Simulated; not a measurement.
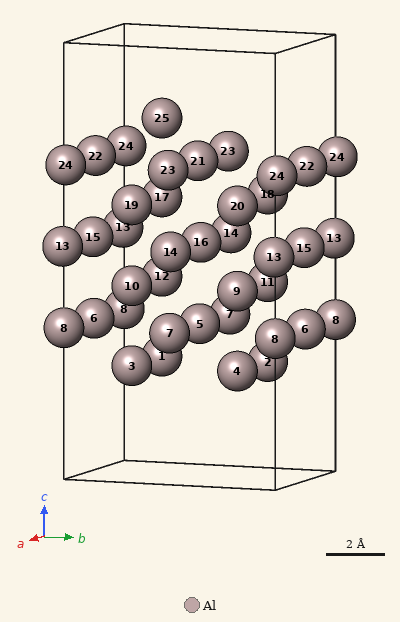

*The starting structure (spheres-only view of the cell of the calculation, with the vacuum cut short, seen slightly off an axis; atoms are numbered from 1 in the order of the input). An atom can appear more than once, as a periodic image.*

# Nudged elastic band, with input and output: Al (part 1 of 3)

- system: Al (slab, 25 atoms in the cell)
- method: DFT PBE+D3(BJ), scalar-relativistic, plane waves, PAW, no spin polarisation

The structure derives from an entry of the Crystallography Open Database. The input holds or restrains some coordinates. It belongs to a series of runs on one base structure; here: climbing-image band for a hop of Al. Figures and captions count atoms from 1; the log counts them from 0 in places.

## What the program printed
```
Warning: neb: disabling space-group detection — the band's intermediate images generally break the endpoint symmetry, so no spatial operation reduces the k-mesh or symmetrises the density, except that a semilocal band can use its path's symmetry ahead of convergence; time reversal is kept, so that k and −k are solved as one point where they differ and the mesh holds both, and exact exchange and, on two spinor components, a DFT+U term hold to it where the run has them: on two components no moment then forms, and a state that bears one, which a typed moment (crystal.atoms[].spin; refused beside efield: under a hybrid functional) reaches, can lie lower, under hf by electronvolts; crystal.symmetry.detect: false (a key that needs symmetry detection or time reversal refuses this as the deck is read) with time_reversal: false beside it drops time reversal too
Engine: dft, x86_64-unknown-linux-gnu
Pseudopotentials: kind: paw
Pseudopotential: Al, paw, valence charge 3, recommended cutoff 420 eV (normal), Al.paw
Functional definition: PBE
  parameter kappa = 0.804
  parameter beta = 0.06672455060314922
  exchange = pbe_x(kappa = kappa, mu = beta*pi^2/3)
  correlation = pbe_c(beta = beta)
parallel-image band execution: 4 concurrent image workers
NEB image 0
Crystal: 25 atoms, lattice volume = 1168.303 Å³
Basis set: ecut = 420 eV, 22887 PW (Γ), exchange–correlation on 80×108×360 points (8 copies of the dense FFT grid, shifted against one another)
Bands: 63, of which v1, the nominal top of the filled ones, is band 38 counted from 1 (37 counted from 0)
Symmetry: 1 space group operations
k-points: 11 of 20 (time reversal used)
Non-local potential: Al, projectors of the file, l = 0: 2, l = 1: 2, l = 2: 1
PAW form: soft (Blöchl's): semilocal exchange-correlation on the pseudo side does not see the compensation charge
PAW one-centre angular grid: Al, 110 points (default); XC on 64 Gauss nodes
Initial density: superposition of atomic densities (neutral atoms: chi_scale 0, normalization atom), corrected by the library's trained network
Initial wavefunctions: pseudopotential atomic-orbital guess
Functional: x = pbe(κ = 0.804, μ = 0.2195149727645171), c = pbe(β = 0.06672455060314922)
SCF iter   1: F=—  HF=-13437.937246 eV  |F-HF|=—  |Δ(HF+E_count)|=         —  Δρ=1.28e-3  dr2=9.65e-2  ethr=1.77e-3  p=-0.005 e·Å  D=-8.30e-4 V/Å  ΔV_dip=0.02 eV  dr2_dipole=1.86e-2  V_vac-E_F(+/−)=4.01/3.99 eV  ⟨swp⟩=10.5  Hψ=4464  notcnv=0  defer=10
efield: sawtooth ramp at fractional position 0.9675 (set: `efield.ramp_position`, or a place that a band, a saddle search or an elastic batch's reference lends), width 0.0400; the density the first Hamiltonian is built on has a dipole p = -0.005 e·Å; the dipole correction subtracts the counter field D = -8.30e-4 V/Å, which shifts the + side's vacuum level by +0.02 eV against the − side's; the planar-averaged density in the ramp window peaks in size at 5.5e-6 e/Å³
preconditioner: auto → LDOS  [metal: Δε(μ)=0.033 eV  Ē_g=6.251 eV  σ=0.100 eV  W_gap=0.18  n_scr=108 (ndim 8)  ℏωp=9.4 eV  f_vac=0.529  D(μ)=14.08/eV (n_scr^D=72)  β→1.0]
SCF iter   2: F=—  HF=-13437.933736 eV  |F-HF|=—  |Δ(HF+E_count)|=   3.51e-3  Δρ=3.88e-4  dr2=3.71e-3  ethr=1.29e-4  p=-0.024 e·Å  D=-3.67e-3 V/Å  ΔV_dip=0.10 eV  dr2_dipole=1.73e-4  V_vac-E_F(+/−)=4.12/4.02 eV  ⟨swp⟩=2.7  Hψ=1233  notcnv=0  defer=32
SCF iter   3: F=—  HF=-13437.934512 eV  |F-HF|=—  |Δ(HF+E_count)|=   7.76e-4  Δρ=1.38e-4  dr2=9.28e-4  ethr=4.94e-6  p=-0.024 e·Å  D=-3.74e-3 V/Å  ΔV_dip=0.10 eV  dr2_dipole=6.04e-5  V_vac-E_F(+/−)=4.13/4.03 eV  ⟨swp⟩=2.0  Hψ=913  notcnv=0  defer=32
SCF iter   4: F=—  HF=-13437.934474 eV  |F-HF|=—  |Δ(HF+E_count)|=   3.81e-5  Δρ=3.34e-5  dr2=4.89e-5  ethr=1.24e-6  p=-0.025 e·Å  D=-3.94e-3 V/Å  ΔV_dip=0.10 eV  dr2_dipole=5.03e-7  V_vac-E_F(+/−)=4.13/4.03 eV  ⟨swp⟩=2.6  Hψ=1065  notcnv=0  defer=32
SCF iter   5: F=—  HF=-13437.934855 eV  |F-HF|=—  |Δ(HF+E_count)|=   3.81e-4  Δρ=9.27e-6  dr2=2.70e-6  ethr=6.52e-8  p=-0.026 e·Å  D=-3.95e-3 V/Å  ΔV_dip=0.10 eV  dr2_dipole=1.03e-7  V_vac-E_F(+/−)=4.13/4.03 eV  ⟨swp⟩=2.7  Hψ=1082  notcnv=0  defer=32
SCF iter   6: F=—  HF=-13437.934857 eV  |F-HF|=—  |Δ(HF+E_count)|=   1.52e-6  Δρ=2.92e-6  dr2=3.92e-7  ethr=3.59e-9  p=-0.025 e·Å  D=-3.95e-3 V/Å  ΔV_dip=0.10 eV  dr2_dipole=6.71e-8  V_vac-E_F(+/−)=4.13/4.03 eV  ⟨swp⟩=2.5  Hψ=1008  notcnv=0  defer=32
SCF iter   7: F=-13437.934857 eV  HF=-13437.934857 eV  |F-HF|=2.31e-8  |Δ(HF+E_count)|=   2.26e-7  Δρ=1.02e-6  dr2=5.25e-8  ethr=1.33e-10  p=-0.025 e·Å  D=-3.94e-3 V/Å  ΔV_dip=0.10 eV  dr2_dipole=6.62e-9  V_vac-E_F(+/−)=4.13/4.03 eV  ⟨swp⟩=5.1  Hψ=2399  notcnv=0
SCF 1 converged in 7 iterations: F = -13437.934857 eV  dr2 = 5.25e-8
  greatest PAW one-centre occupation: 0.498 electrons in one spin orbital (limit 2), on the Al atom at site 24 (counted from 0), in its partial waves of l = 0
NSCF: frozen V_eff on 11 k-points
NEB image 6
SCF iter   1: F=—  HF=-13437.937449 eV  |F-HF|=—  |Δ(HF+E_count)|=         —  Δρ=1.28e-3  dr2=9.73e-2  ethr=1.77e-3  p=-0.005 e·Å  D=-8.08e-4 V/Å  ΔV_dip=0.02 eV  dr2_dipole=1.88e-2  V_vac-E_F(+/−)=4.01/3.99 eV  ⟨swp⟩=10.7  Hψ=4533  notcnv=0  defer=11
efield: sawtooth ramp at fractional position 0.9675 (set: `efield.ramp_position`, or a place that a band, a saddle search or an elastic batch's reference lends), width 0.0400; the density the first Hamiltonian is built on has a dipole p = -0.005 e·Å; the dipole correction subtracts the counter field D = -8.08e-4 V/Å, which shifts the + side's vacuum level by +0.02 eV against the − side's; the planar-averaged density in the ramp window peaks in size at 5.5e-6 e/Å³
preconditioner: auto → LDOS  [metal: Δε(μ)=0.035 eV  Ē_g=6.250 eV  σ=0.100 eV  W_gap=0.19  n_scr=108 (ndim 8)  ℏωp=9.4 eV  f_vac=0.529  D(μ)=14.06/eV (n_scr^D=72)  β→1.0]
SCF iter   2: F=—  HF=-13437.933654 eV  |F-HF|=—  |Δ(HF+E_count)|=   3.79e-3  Δρ=3.86e-4  dr2=3.76e-3  ethr=1.30e-4  p=-0.023 e·Å  D=-3.63e-3 V/Å  ΔV_dip=0.09 eV  dr2_dipole=1.65e-4  V_vac-E_F(+/−)=4.12/4.02 eV  ⟨swp⟩=2.5  Hψ=1228  notcnv=0  defer=31
SCF iter   3: F=—  HF=-13437.934434 eV  |F-HF|=—  |Δ(HF+E_count)|=   7.80e-4  Δρ=1.37e-4  dr2=9.06e-4  ethr=5.01e-6  p=-0.024 e·Å  D=-3.70e-3 V/Å  ΔV_dip=0.10 eV  dr2_dipole=5.50e-5  V_vac-E_F(+/−)=4.13/4.03 eV  ⟨swp⟩=2.0  Hψ=913  notcnv=0  defer=31
SCF iter   4: F=—  HF=-13437.934399 eV  |F-HF|=—  |Δ(HF+E_count)|=   3.50e-5  Δρ=3.33e-5  dr2=4.91e-5  ethr=1.21e-6  p=-0.025 e·Å  D=-3.90e-3 V/Å  ΔV_dip=0.10 eV  dr2_dipole=2.58e-7  V_vac-E_F(+/−)=4.13/4.03 eV  ⟨swp⟩=2.5  Hψ=1037  notcnv=0  defer=31
SCF iter   5: F=—  HF=-13437.934785 eV  |F-HF|=—  |Δ(HF+E_count)|=   3.86e-4  Δρ=9.21e-6  dr2=2.80e-6  ethr=6.54e-8  p=-0.025 e·Å  D=-3.90e-3 V/Å  ΔV_dip=0.10 eV  dr2_dipole=1.24e-7  V_vac-E_F(+/−)=4.13/4.03 eV  ⟨swp⟩=2.9  Hψ=1178  notcnv=0  defer=31
SCF iter   6: F=—  HF=-13437.934786 eV  |F-HF|=—  |Δ(HF+E_count)|=   1.44e-6  Δρ=2.87e-6  dr2=3.96e-7  ethr=3.74e-9  p=-0.025 e·Å  D=-3.90e-3 V/Å  ΔV_dip=0.10 eV  dr2_dipole=7.23e-8  V_vac-E_F(+/−)=4.13/4.03 eV  ⟨swp⟩=2.3  Hψ=918  notcnv=0  defer=31
SCF iter   7: F=-13437.934786 eV  HF=-13437.934786 eV  |F-HF|=2.25e-8  |Δ(HF+E_count)|=   2.11e-7  Δρ=1.02e-6  dr2=5.18e-8  ethr=1.33e-10  p=-0.025 e·Å  D=-3.89e-3 V/Å  ΔV_dip=0.10 eV  dr2_dipole=7.11e-9  V_vac-E_F(+/−)=4.13/4.03 eV  ⟨swp⟩=5.1  Hψ=2396  notcnv=0
SCF 2 converged in 7 iterations: F = -13437.934786 eV  dr2 = 5.18e-8
[... from here on the iterations of each SCF are left out, up to the last one ...]
NSCF: frozen V_eff on 11 k-points
NEB end point (image 0): max|allowed force component| = 6.917e-3 eV/Å (the criterion of neb.relax_end_points is 1.000e-2)
NEB end point (image 6): max|allowed force component| = 1.432e-2 eV/Å (the criterion of neb.relax_end_points is 1.000e-2)
NEB image 1
efield: sawtooth ramp at fractional position 0.9675 (set: `efield.ramp_position`, or a place that a band, a saddle search or an elastic batch's reference lends), width 0.0400; the density the first Hamiltonian is built on has a dipole p = 0.001 e·Å; the dipole correction subtracts the counter field D = 1.32e-4 V/Å, which shifts the + side's vacuum level by -0.00 eV against the − side's; the planar-averaged density in the ramp window peaks in size at 5.5e-6 e/Å³
preconditioner: auto → LDOS  [metal: Δε(μ)=0.030 eV  Ē_g=6.241 eV  σ=0.100 eV  W_gap=0.17  n_scr=108 (ndim 8)  ℏωp=9.4 eV  f_vac=0.529  D(μ)=14.19/eV (n_scr^D=72)  β→1.0]
SCF 3 converged in 7 iterations: F = -13437.679966 eV  dr2 = 4.94e-8
NEB image 2
efield: sawtooth ramp at fractional position 0.9675 (set: `efield.ramp_position`, or a place that a band, a saddle search or an elastic batch's reference lends), width 0.0400; the density the first Hamiltonian is built on has a dipole p = 0.009 e·Å; the dipole correction subtracts the counter field D = 1.33e-3 V/Å, which shifts the + side's vacuum level by -0.03 eV against the − side's; the planar-averaged density in the ramp window peaks in size at 5.6e-6 e/Å³
preconditioner: auto → LDOS  [metal: Δε(μ)=0.038 eV  Ē_g=6.238 eV  σ=0.100 eV  W_gap=0.21  n_scr=108 (ndim 8)  ℏωp=9.4 eV  f_vac=0.529  D(μ)=15.08/eV (n_scr^D=72)  β→1.0]
SCF 4 converged in 7 iterations: F = -13437.143323 eV  dr2 = 7.77e-8
NEB image 3
efield: sawtooth ramp at fractional position 0.9675 (set: `efield.ramp_position`, or a place that a band, a saddle search or an elastic batch's reference lends), width 0.0400; the density the first Hamiltonian is built on has a dipole p = 0.013 e·Å; the dipole correction subtracts the counter field D = 2.00e-3 V/Å, which shifts the + side's vacuum level by -0.05 eV against the − side's; the planar-averaged density in the ramp window peaks in size at 5.5e-6 e/Å³
preconditioner: auto → LDOS  [metal: Δε(μ)=0.040 eV  Ē_g=6.234 eV  σ=0.100 eV  W_gap=0.22  n_scr=108 (ndim 8)  ℏωp=9.4 eV  f_vac=0.529  D(μ)=16.25/eV (n_scr^D=82)  β→1.0]
SCF 5 converged in 7 iterations: F = -13436.864497 eV  dr2 = 9.92e-8
NEB image 4
efield: sawtooth ramp at fractional position 0.9675 (set: `efield.ramp_position`, or a place that a band, a saddle search or an elastic batch's reference lends), width 0.0400; the density the first Hamiltonian is built on has a dipole p = 0.009 e·Å; the dipole correction subtracts the counter field D = 1.35e-3 V/Å, which shifts the + side's vacuum level by -0.04 eV against the − side's; the planar-averaged density in the ramp window peaks in size at 5.6e-6 e/Å³
preconditioner: auto → LDOS  [metal: Δε(μ)=0.037 eV  Ē_g=6.238 eV  σ=0.100 eV  W_gap=0.21  n_scr=108 (ndim 8)  ℏωp=9.4 eV  f_vac=0.529  D(μ)=15.09/eV (n_scr^D=72)  β→1.0]
SCF 6 converged in 7 iterations: F = -13437.144056 eV  dr2 = 7.59e-8
NEB image 5
efield: sawtooth ramp at fractional position 0.9675 (set: `efield.ramp_position`, or a place that a band, a saddle search or an elastic batch's reference lends), width 0.0400; the density the first Hamiltonian is built on has a dipole p = 0.001 e·Å; the dipole correction subtracts the counter field D = 1.53e-4 V/Å, which shifts the + side's vacuum level by -0.00 eV against the − side's; the planar-averaged density in the ramp window peaks in size at 5.5e-6 e/Å³
preconditioner: auto → LDOS  [metal: Δε(μ)=0.031 eV  Ē_g=6.241 eV  σ=0.100 eV  W_gap=0.17  n_scr=108 (ndim 8)  ℏωp=9.4 eV  f_vac=0.529  D(μ)=14.19/eV (n_scr^D=72)  β→1.0]
SCF 7 converged in 7 iterations: F = -13437.680747 eV  dr2 = 4.91e-8
NEB iter   1: max|band force component| = 2.190e0 eV/Å  barrier→ = 1.0704 eV  barrier← = 1.0703 eV  Δτ_max = 0.1897 Å  (49 SCF iters)
NEB image 1
Initial density: handed on by an earlier stage of this run
Initial wavefunctions: those handed on with the density
efield: sawtooth ramp at fractional position 0.9675 (set: `efield.ramp_position`, or a place that a band, a saddle search or an elastic batch's reference lends), width 0.0400; the density the first Hamiltonian is built on has a dipole p = -0.019 e·Å; the dipole correction subtracts the counter field D = -3.01e-3 V/Å, which shifts the + side's vacuum level by +0.08 eV against the − side's; the planar-averaged density in the ramp window peaks in size at 2.1e-8 e/Å³
preconditioner: auto → LDOS  [metal: Δε(μ)=0.007 eV  Ē_g=6.260 eV  σ=0.100 eV  W_gap=0.04  n_scr=108 (ndim 8)  ℏωp=9.4 eV  f_vac=0.531  D(μ)=15.10/eV (n_scr^D=72)  β→1.0]
SCF 8 converged in 7 iterations: F = -13437.840179 eV  dr2 = 1.76e-8
NEB image 2
efield: sawtooth ramp at fractional position 0.9675 (set: `efield.ramp_position`, or a place that a band, a saddle search or an elastic batch's reference lends), width 0.0400; the density the first Hamiltonian is built on has a dipole p = -0.003 e·Å; the dipole correction subtracts the counter field D = -4.87e-4 V/Å, which shifts the + side's vacuum level by +0.01 eV against the − side's; the planar-averaged density in the ramp window peaks in size at 2.4e-8 e/Å³
preconditioner: auto → LDOS  [metal: Δε(μ)=0.004 eV  Ē_g=6.263 eV  σ=0.100 eV  W_gap=0.02  n_scr=108 (ndim 8)  ℏωp=9.4 eV  f_vac=0.531  D(μ)=15.99/eV (n_scr^D=80)  β→1.0]
SCF 9 converged in 7 iterations: F = -13437.537599 eV  dr2 = 4.88e-8
NEB image 3
efield: sawtooth ramp at fractional position 0.9675 (set: `efield.ramp_position`, or a place that a band, a saddle search or an elastic batch's reference lends), width 0.0400; the density the first Hamiltonian is built on has a dipole p = 0.008 e·Å; the dipole correction subtracts the counter field D = 1.21e-3 V/Å, which shifts the + side's vacuum level by -0.03 eV against the − side's; the planar-averaged density in the ramp window peaks in size at 2.7e-8 e/Å³
preconditioner: auto → LDOS  [metal: Δε(μ)=0.013 eV  Ē_g=6.252 eV  σ=0.100 eV  W_gap=0.07  n_scr=108 (ndim 8)  ℏωp=9.4 eV  f_vac=0.531  D(μ)=17.02/eV (n_scr^D=86)  β→1.0]
SCF 10 converged in 8 iterations: F = -13437.375283 eV  dr2 = 2.54e-8
NEB image 4
efield: sawtooth ramp at fractional position 0.9675 (set: `efield.ramp_position`, or a place that a band, a saddle search or an elastic batch's reference lends), width 0.0400; the density the first Hamiltonian is built on has a dipole p = -0.003 e·Å; the dipole correction subtracts the counter field D = -4.60e-4 V/Å, which shifts the + side's vacuum level by +0.01 eV against the − side's; the planar-averaged density in the ramp window peaks in size at 2.4e-8 e/Å³
preconditioner: auto → LDOS  [metal: Δε(μ)=0.003 eV  Ē_g=6.263 eV  σ=0.100 eV  W_gap=0.02  n_scr=108 (ndim 8)  ℏωp=9.4 eV  f_vac=0.531  D(μ)=16.00/eV (n_scr^D=80)  β→1.0]
SCF 11 converged in 7 iterations: F = -13437.538126 eV  dr2 = 5.37e-8
NEB image 5
efield: sawtooth ramp at fractional position 0.9675 (set: `efield.ramp_position`, or a place that a band, a saddle search or an elastic batch's reference lends), width 0.0400; the density the first Hamiltonian is built on has a dipole p = -0.019 e·Å; the dipole correction subtracts the counter field D = -2.97e-3 V/Å, which shifts the + side's vacuum level by +0.08 eV against the − side's; the planar-averaged density in the ramp window peaks in size at 2.0e-8 e/Å³
preconditioner: auto → LDOS  [metal: Δε(μ)=0.008 eV  Ē_g=6.260 eV  σ=0.100 eV  W_gap=0.05  n_scr=108 (ndim 8)  ℏωp=9.4 eV  f_vac=0.531  D(μ)=15.10/eV (n_scr^D=72)  β→1.0]
SCF 12 converged in 7 iterations: F = -13437.840434 eV  dr2 = 1.91e-8
NEB iter   2: max|band force component| = 6.010e-1 eV/Å  barrier→ = 0.5596 eV  barrier← = 0.5595 eV  Δτ_max = 0.0916 Å  (36 SCF iters)
[... from here on the SCF iterations and repeated set-up lines of each step are left out, up to the last step ...]
NEB image 1
SCF 13 converged in 7 iterations: F = -13437.862702 eV  dr2 = 6.10e-9
```

Run time: the PBE+D3(BJ) path search behind this (25 atoms in its input) took 5.5 min on 4 threads of AMD EPYC 9R45 (Zen 5), with a peak memory of 5 GiB. The command was `dft run input.yaml --threads 4 --pin off --max-ram 10240MiB --backend cpu --events-out ev --progress --plain --runs-dir out`. The host was shared with other jobs. The program was a development build.
